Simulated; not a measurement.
# P_B in BP (F-43m): charge-transition levels and formation energies

Aim: at which Fermi levels does P_B in BP (F-43m) change its charge? The model is a cell of 64 host atoms with 1 B taken out and 1 P put in.

Calculated with an electronic-structure code; place-levels on LDA runs: charge-transition levels and formation energies with image-charge correction and potential alignment at the atomic sites.

## (1) The structure

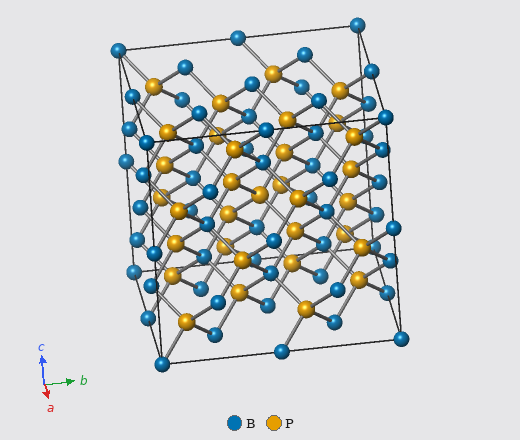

The cell as given, slightly off an axis (boron blue, phosphorus orange). Bonds to atoms that aren't drawn are left out. Some periodic images of atoms are drawn too.

The cell holds 64 atoms: 31 B and 33 P. Cell: a = 8.982 Å, b = 8.982 Å, c = 8.982 Å, α = 90.0°, β = 90.0°, γ = 90.0°. It derives from BP (space group F-43m). Nearest the centre at fractional (0.500, 0.500, 0.500): P57 at 0.00 Å, P31 at 1.94 Å, P53 at 1.94 Å, P8 at 1.94 Å, P46 at 1.94 Å, B50 at 3.18 Å, B28 at 3.18 Å, B12 at 3.18 Å.

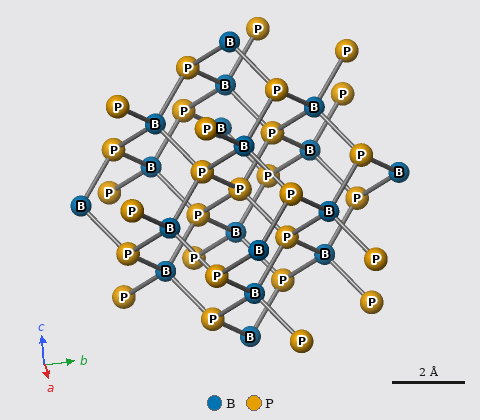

The atoms within 5 Å of the centre.

Known beforehand: the electronic dielectric constant, 9.31, and the static one, 9.42, computed on the host (DFPT, PBEsol, on the r2SCAN cell), and a cell off the functional's own equilibrium shifts the ionic part.

The cell's shortest repeat is 9.0 Å.

## (2) The runs of each charge state

A transition level is the Fermi level at which two charge states cost the same, so each charge needs its own total energy, at its own relaxed structure.

Each atom starts 0.05 Å or so off its site in a random direction: a symmetric start keeps its symmetry, and would miss off-centre moves and Jahn–Teller distortions. Forces are taken at the zone centre alone. The cell holds 1 electron fewer than the neutral one, with a uniform background that keeps it neutral on the whole. The electron count is odd, so at least one spin is unpaired; this run locks the moment at 1 μB.

The sampling was tested on the host first: at the k-points planned (1x1x1 Gamma-centred) its energy lies 0.110 eV an atom from the dense-mesh value, so the final energies take a denser sampling.

One state's input; the others differ in charge, spin, start and seed, and in occupations where the table says so.

The input, qp1_M1.relax_smeared/input.yaml:

```yaml
crystal:
  lattice:
    - [8.98158614, 0.0, 0.0]
    - [0.0, 0.0, -8.98158614]
    - [0.0, 8.98158614, 0.0]
  atoms:
    - { symbol: B, position: [0.0, 0.0, 0.0] }
    - { symbol: B, position: [0.0, 0.25, 0.25] }
[... 5 atom lines left out ...]
    - { symbol: P, position: [0.375, 0.375, 0.375] }
[... 3 atom lines left out ...]
    - { symbol: B, position: [0.25, 0.25, 0.5] }
[... 6 atom lines left out ...]
    - { symbol: B, position: [0.25, 0.5, 0.25] }
[... 7 atom lines left out ...]
    - { symbol: B, position: [0.25, 0.5, 0.75] }
    - { symbol: B, position: [0.25, 0.75, 0.5] }
[... 2 atom lines left out ...]
    - { symbol: P, position: [0.375, 0.625, 0.625] }
[... 2 atom lines left out ...]
    - { symbol: B, position: [0.5, 0.25, 0.25] }
[... 3 atom lines left out ...]
    - { symbol: P, position: [0.625, 0.375, 0.125] }
[... 1 atom line left out ...]
    - { symbol: P, position: [0.875, 0.375, 0.375] }
[... 1 atom line left out ...]
    - { symbol: B, position: [0.5, 0.25, 0.75] }
[... 1 atom line left out ...]
    - { symbol: B, position: [0.75, 0.25, 0.5] }
[... 1 atom line left out ...]
    - { symbol: P, position: [0.625, 0.375, 0.625] }
[... 3 atom lines left out ...]
    - { symbol: B, position: [0.5, 0.75, 0.25] }
    - { symbol: B, position: [0.75, 0.5, 0.25] }
[... 1 atom line left out ...]
    - { symbol: P, position: [0.625, 0.625, 0.375] }
[... 3 atom lines left out ...]
    - { symbol: P, position: [0.5, 0.5, 0.5] }
    - { symbol: B, position: [0.5, 0.75, 0.75] }
    - { symbol: B, position: [0.75, 0.5, 0.75] }
    - { symbol: B, position: [0.75, 0.75, 0.5] }
[... 2 atom lines left out ...]
    - { symbol: P, position: [0.875, 0.625, 0.625] }
    - { symbol: P, position: [0.875, 0.875, 0.875] }
  host:
    repeats: [2, 2, 2]
    atoms:
      - { symbol: B, position: [0.0, 0.0, 0.0] }
      - { symbol: B, position: [0.0, 0.5, 0.5] }
      # ... 6 more atoms of the perfect host
total_charge: 1
basis:
  ecutwfc: 420
  xc_grid: 2
hamiltonian:
  xc: lda
kpoints:
  mp_grid: { grid: [1, 1, 1] }
magnetization:
  spin_polarized: true
  initial_magnetization: 1
  spin_locking: { lock_magnetization: hard }
scf:
  occupations: { method: fermi_dirac, width: 0.01 }
  max_iter: 100
output:
  forces: true
  charged_corrections:
    epsilon: 9.31
    static_epsilon: 9.42
    defect_position: [0.5, 0.5, 0.5]
relax:
  f_tol: 0.01
  max_steps: 80
  random_displacement: { amplitude: 0.05, seed: 1361 }
checkpoint:
  write: "../qp1_M1.relax_smeared.run"
  compress: false
  write_wavefunctions: true
  write_every: 100000
```

Run with:

```
$ dft run input.yaml --threads 4 --pin off --max-ram 9420MiB --backend cpu --events-out ev --progress --plain --runs-dir out
```

Defect states can disperse in a cell of this size, so the energy is taken again at a 2×2×2 shifted mesh, on the relaxed structure.

The run of this state that the levels use, under LDA:

The input, qp1_M1.point/input.yaml:

```yaml
crystal:
  checkpoint: "../qp1_M1.relax_smeared.run"
  host: checkpoint
total_charge: 1
basis:
  ecutwfc: 420
  xc_grid: 2
hamiltonian:
  xc: lda
kpoints:
  mp_grid: { grid: [2, 2, 2], shift: [0.5, 0.5, 0.5] }
magnetization:
  spin_polarized: true
  initial_magnetization: 1
  spin_locking: { lock_magnetization: hard }
scf:
  occupations: { method: fermi_dirac, width: 0.01 }
  max_iter: 100
output:
  forces: true
  eigenvalues: true
  charged_corrections:
    epsilon: 9.31
    static_epsilon: 9.42
    defect_position: [0.5, 0.5, 0.5]
  eigenstates: { localisation: true }
  populations: true
  efg: {}
checkpoint:
  write: "../qp1_M1.point.run"
  compress: false
  write_wavefunctions: false
  write_every: 100000
```

Relaxations under LDA at the zone centre alone; times on 4 threads of Arm Neoverse N1, shared host:

| charge | moment (μB) | occupations | outcome | steps | largest displacement against the far atoms (Å) | time |
| --- | --- | --- | --- | --- | --- | --- |
| 0 | 0 | fermi-dirac | converged | 6 | 0.26 | 29 s |
| +1 | 1 | fermi-dirac | converged | 5 | 0.23 | 50 s |
| 0 | 2 | fermi-dirac | converged | 11 | 0.23 | 1.7 min |

Single points under LDA at a 2×2×2 shifted mesh; times on 4 threads of Arm Neoverse N1, shared host:

| charge | moment (μB) | occupations | outcome | time |
| --- | --- | --- | --- | --- |
| 0 | 0 | fermi-dirac | converged | 52 s |
| +1 | 1 | fermi-dirac | converged | 2.6 min |
| 0 | 2 | fermi-dirac | converged | 2.1 min |

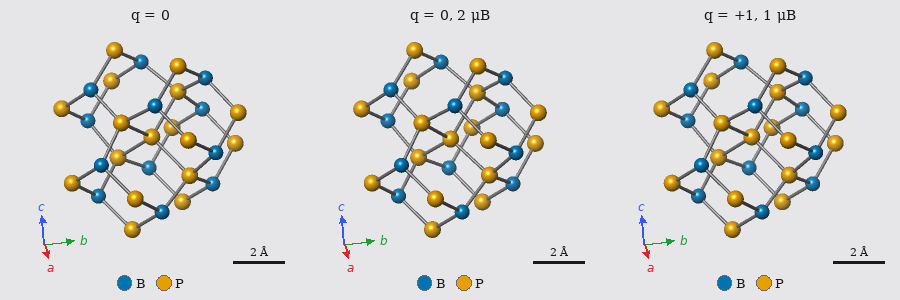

The structures near the centre after relaxation with LDA, by charge.

Distances (Å) from P57 to the nearest atoms after relaxation with LDA:

| charge | moment (μB) | 1. | 2. | 3. | 4. | 5. | 6. |
| --- | --- | --- | --- | --- | --- | --- | --- |
| 0 | 0 | P 2.20 | P 2.20 | P 2.20 | P 2.20 | B 3.21 | B 3.21 |
| 0 | 2 | P 2.14 | P 2.14 | P 2.14 | P 2.24 | B 3.12 | B 3.12 |
| +1 | 1 | P 2.17 | P 2.17 | P 2.17 | P 2.17 | B 3.21 | B 3.21 |

## (3) place-levels, LDA

A charged cell interacts with its images and the background, and its potential has another zero than the host's. place-levels removes the first by a point-charge model, screened by the static dielectric constant since the ions have relaxed around the charge, and the second by comparing potentials at atoms far from the defect.

The host is a run of the defect-free crystal in the same cutoffs, grids and k-points, so that basis and sampling errors cancel in part in the differences. The host is run in a cell of 8 atoms on a matching mesh. Its band edges are searched through the zone by a band path, so the gap is smaller than, or equal to, that on the mesh. Chemical potentials are energies per atom of B (alpha-rhombohedral (B12)) and P (black phosphorus), run with the same functional and cutoff.

The input, levels.point.yaml:

```yaml
host:
  run: host.point.run
states: [q0.point.run, qp1_M1.point.run, q0_M2.point.run]
geometry_from:
  q0.point.run: q0.relax_smeared.run
  qp1_M1.point.run: qp1_M1.relax_smeared.run
  q0_M2.point.run: q0_M2.relax_smeared.run
chemical_potentials:
  B:
    energy: -149.773834
    dataset: "<sha256 of the dataset>"
  P:
    energy: -725.958304
    dataset: <sha256 of the dataset>
epsilon: 9.31
static_epsilon: 9.42
vertical:
  - { from: qp1_M1.point.run, to: qp1_M1.point_neutral.run }
```

Run with:

```
$ dft place-levels levels.point.yaml -- --threads 4 --pin off --max-ram 9420MiB
```

Numbers of over 12 decimals in the logs are rounded to 6 here.

Output:

```text
[... repeated set-up lines and file paths are left out, and long positions are rounded to six places ...]
(+1/0) 0.882 eV above the valence edge, 0.263 eV under the conduction edge
formation energy of charge +1: +2.583 eV with the Fermi level at the valence edge
formation energy of charge 0: +3.466 eV with the Fermi level at the valence edge
vertical +1 to 0: no energy, since no alignment is typed
  the change from vertical[0].from (qp1_M1.point.run) to vertical[0].to (qp1_M1.point_neutral.run): by its potential at epsilon 9.31 it stands at 0.500 0.500 0.499, with an rms radius of about 4.5 Å (2.6 2.6 2.6 Å across the planes of the cell's vectors); [...]
  edges by lda, gap 1.145 eV; the host is sampled to repeats of 25.40 Å
  the defect's cells are sampled to repeats of 25.40 Å, like sampling
  charge +1: -28635.4815 eV with its correction of +0.401 eV, at epsilon 9.42, aligned at sites: +0.1595 eV, mean over 35 atomic sites at or beyond 4.49 Å from the defect at [0.5000, 0.5000, 0.5000], with +0.000000 for the charge's moments and without [...]
  charge 0: +0.000 eV for its dipole among its images, +0.000 omitted
  charge 0: states[2] (q0_M2.point.run) stands 0.329 eV higher, with a moment of 2.00 μB against 0.00
  states[2] (q0_M2.point.run): levels filled in part (TS 0.004 eV): its energy is of no whole electron's
  of states[1] (qp1_M1.point.run): how wide its charge is, is not read beside other atoms or cores, and a band state would take no correction. [...]
  of states[0] (q0.point.run): its alignment with the host at atomic sites is doubtful: the mean over the far sites moves by -0.0993 eV from their farther parts to their nearer, more than 0.05 eV. [...]
  of states[2] (q0_M2.point.run): its alignment with the host at atomic sites is doubtful: the mean over the far sites moves by -0.0667 eV from their farther parts to their nearer, more than 0.05 eV. [...]
  of vertical[0].from (qp1_M1.point.run): it parts from the run at its places by a charge that spreads by about 2.6 Å along one vector (1.6 Å or more is wide), by its potential at epsilon 9.31, taken for that of held ions (one typed too small widens it), [...]
```

It took 0.42 s on 4 threads of Arm Neoverse N1, shared host.

Levels between the charges placed, in eV above the valence top:

|  | gap (eV) | (+1/0) |
| --- | --- | --- |
| LDA | 1.14 | 0.88 |

Corrections by state:

| charge | moment (μB) | image terms and alignment (eV) | band filling (eV) | ε used | over the lowest of its charge, as the program ranks them, band filling apart (eV) |
| --- | --- | --- | --- | --- | --- |
| +1 | 1.0 | 0.401 | - | 9.42 | 0.000 |
| 0 | 0.0 | 0.000 | - | - | 0.000 |
| 0 | 2.0 | 0.000 | - | - | 0.329 |

The charged structures listed were also run neutral, and place-levels reads from each pair, by the potential or the spins, how wide the charge is by which they differ; that can be the carrier of either run.

| charge | rms radius (Å) | spread where it is widest against the cell (Å) | wide from (Å) | reading |
| --- | --- | --- | --- | --- |
| +1 | 4.5 | 2.61 | 1.56 | wide |

The neutral runs of these pairs need not share the spin of the lowest neutral state, and very wide values only mean spread over the cell.

From the program's caveats on the states, each cut to its opening words:

- charge +1 (1 μB): how wide its charge is, is not read beside other atoms or cores, and a band state would take no correction
- charge 0: its alignment with the host at atomic sites is doubtful: the mean over the far sites moves by -0.0993 eV from their farther parts to their nearer, more than [...]
- charge 0 (2 μB): its alignment with the host at atomic sites is doubtful: the mean over the far sites moves by -0.0667 eV from their farther parts to their nearer, more than [...]
- charge 0 (2 μB): its moments are held at its close (magnetization.spin_locking), by a field of 0.163 eV a Bohr magneton, and its energy and levels are of the state that this [...]

The host's formation energy from the elements is -0.453 eV per atom; it sets how far the chemical potentials can move.

Limit set by the element alone; other compounds of these elements are not counted. Chemical potentials from the elements' reference states: B 0.00 eV, P -0.91 eV. Formation energies (B-rich), with the Fermi level at the valence top and at the conduction bottom (gap 1.14 eV):

| charge | at valence top (eV) | at conduction bottom (eV) | correction included (eV) |
| --- | --- | --- | --- |
| +1 | 3.49 | 4.63 | 0.40 |
| 0 | 4.37 | 4.37 | 0.00 |

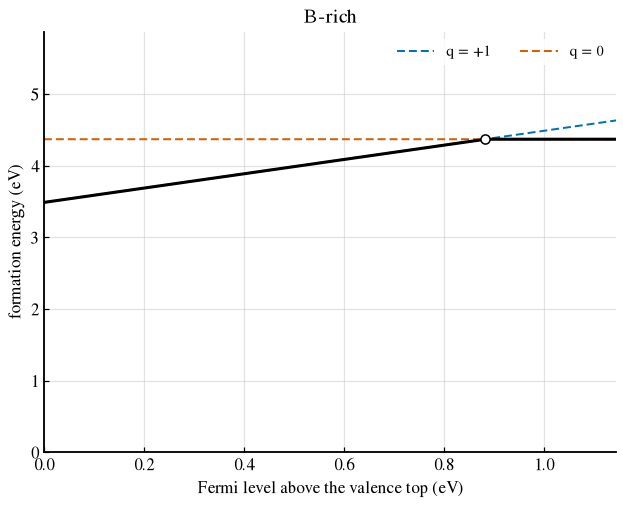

Formation energy against Fermi level; the thick line follows the lowest charge state and circles mark the transition levels.

Limit set by the element alone; other compounds of these elements are not counted. Chemical potentials from the elements' reference states: P 0.00 eV, B -0.91 eV. Formation energies (P-rich), with the Fermi level at the valence top and at the conduction bottom (gap 1.14 eV):

| charge | at valence top (eV) | at conduction bottom (eV) | correction included (eV) |
| --- | --- | --- | --- |
| +1 | 1.68 | 2.82 | 0.40 |
| 0 | 2.56 | 2.56 | 0.00 |

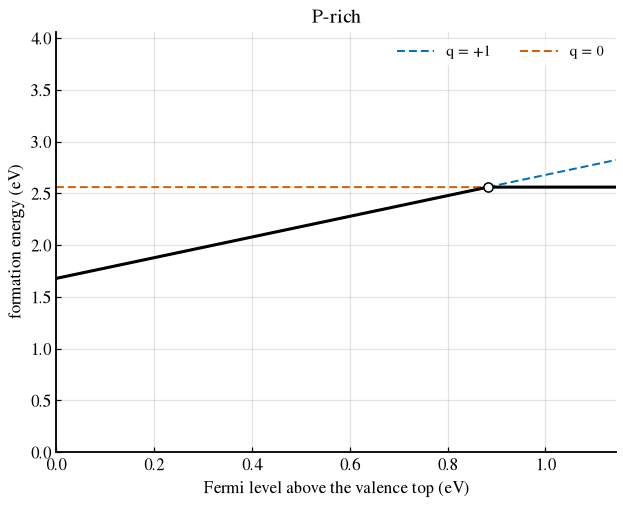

Formation energy against Fermi level; the thick line follows the lowest charge state and circles mark the transition levels.

## (4) Results

```json
{
 "gap of the host": "1.14 eV (LDA)",
 "level (plus 1/0)": "0.88 eV above the valence top",
 "lowest of the charges placed, just above the valence top (0.02 eV)": "+1",
 "lowest of the charges placed, just below the conduction bottom (0.02 eV)": "0",
 "lowest formation energy at mid-gap of the charges run, B-rich": "4.06 eV",
 "lowest formation energy at mid-gap of the charges run, P-rich": "2.25 eV"
}
```

**Reading.** Of the charges placed (0 and +1), the lowest changes at 0.88 eV (+1/0) above the valence top, in a gap of 1.14 eV. (+1/0) lies nearer to a band edge than the share of the finite-size correction in it (0.40 eV), and that correction holds for a localised charge alone. Charges above +1 and below 0 were not placed, so these runs say nothing of levels that involve them. States placed: +1 at 1 μB; 0 at 0 μB and 2 μB. Other spin states or structures, where not listed, weren't placed. The program doubts the alignment of potentials for at least one state, a sign that the cell is small. What this leaves open: the images are only 9.0 Å apart; LDA makes the gap too small and tends to spread out bound carriers; force components of up to 0.42 eV/Å remain in a run at the final settings.

[Logs are printed without paths, hosts, clocks, repeated set-up lines and the standing remarks that a program may print on its own settings, such as how far it seeks lower states.]

[Hosts, paths, dates, database ids (printed as entryN), source tags and the programs' standing remarks are cut or masked in the printed files.]

[Where a table of states has a column of steps, it counts the stored structures, which are thinned; the runs took as many ionic steps or more.]

[A defect's name tells the site on which it was built; relaxed atoms can leave that site.]

[For some hosts the program warned that the k-mesh of the response run may be too coarse for force constants and the static dielectric constant; such warnings are not shown here.]
